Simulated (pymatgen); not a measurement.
# EuFe₂Si₂ seen with X-rays and with neutrons

EuFe₂Si₂, tetragonal, space group I4/mmm (No. 139), with a = 3.926 Å and c = 10.263 Å (computed by DFT). Both patterns were computed from this one structure by kinematic theory, for X-rays of 0.1173 Å and neutrons of 1.494 Å (nuclear scattering alone). The axis d doesn’t depend on the wavelength, so lines of the same planes stand at the same place.

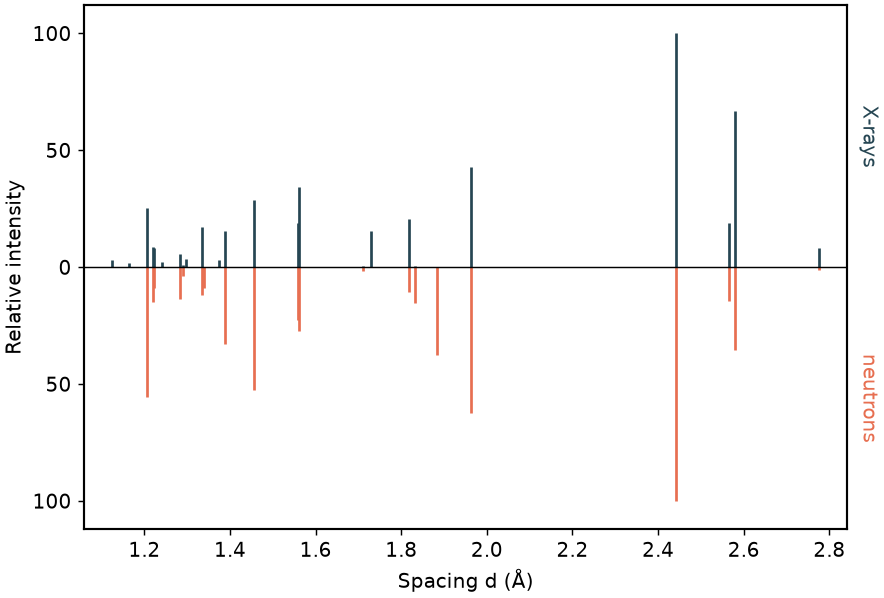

(112), at d = 2.442 Å, is the strongest line with both in the range shown. (312) goes from 25 % with X-rays to 56 % with neutrons. (103) goes from 67 % with X-rays to 36 % with neutrons. X-rays scatter from electrons, so Eu with 63 of them outweighs Si with 14, and the atoms' scattering falls off towards small d. Neutrons scatter from nuclei, without such a fall-off, and with scattering lengths that have nothing to do with the number of electrons: 7.2 fm for Eu, 9.4 fm for Fe and 4.1 fm for Si. The X-ray pattern was computed with the atoms at rest, the neutron pattern with B factors of 0.2 to 0.3 Å². Both patterns are scaled to their strongest line in the range shown; lines under about 1 % are missing. Whether EuFe₂Si₂ takes this structure at room conditions isn't tested here.

Wall times of the underlying runs (pymatgen, EuFe2Si2), all on 1 thread of Arm Neoverse V2, shared host:

| run | wall time |
| --- | --- |
| X-ray powder pattern | 1.3 s |
| neutron powder pattern | 1.2 s |
